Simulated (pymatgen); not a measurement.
# KSO₂F seen with X-rays and with neutrons

KSO₂F in the monoclinic space group P2₁/m, with a = 4.658 Å, b = 5.663 Å, c = 6.962 Å and β = 107.7°. Both patterns were computed from this one structure by kinematic theory, for Cu Kα radiation (1.5418 Å) and neutrons of 1.594 Å (nuclear scattering alone). The axis Q = 4π sin θ/λ doesn’t depend on the wavelength, so lines of the same planes stand at the same place.

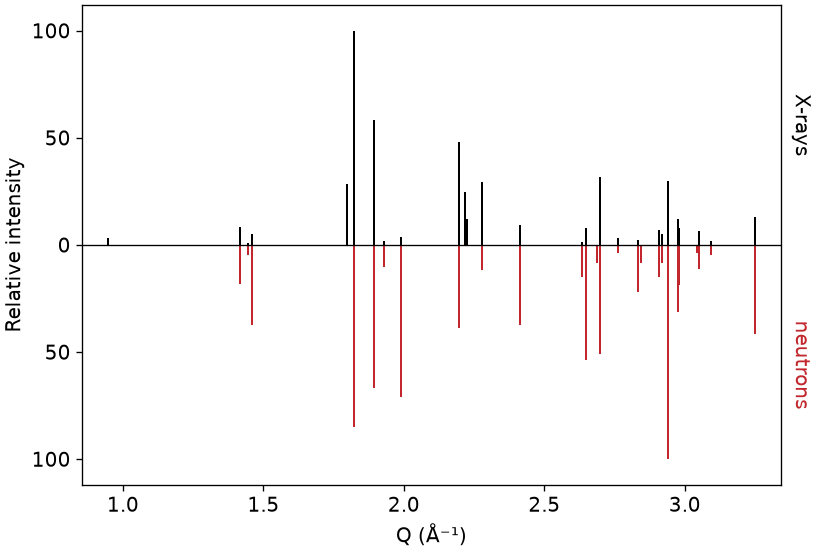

In the range that both cover, (111̄) (d = 3.450 Å) is the strongest line with X-rays and (121) (d = 2.137 Å) with neutrons. (121) goes from 30 % with X-rays to 100 % with neutrons. X-rays scatter from electrons, so K with 19 of them outweighs O with 8, and the atoms' scattering falls off towards high Q. Neutrons scatter from nuclei, without such a fall-off, and with scattering lengths that have nothing to do with the number of electrons: 3.7 fm for K, 2.8 fm for S, 5.7 fm for F and 5.8 fm for O. Both patterns are scaled to their strongest line in the range shown; lines under about 2 % are missing.

What the underlying runs cost (pymatgen, KSO2F), all on 1 thread of Arm Neoverse V1, shared host:

| run | wall time |
| --- | --- |
| X-ray powder pattern | 1.8 s |
| neutron powder pattern | 1.5 s |
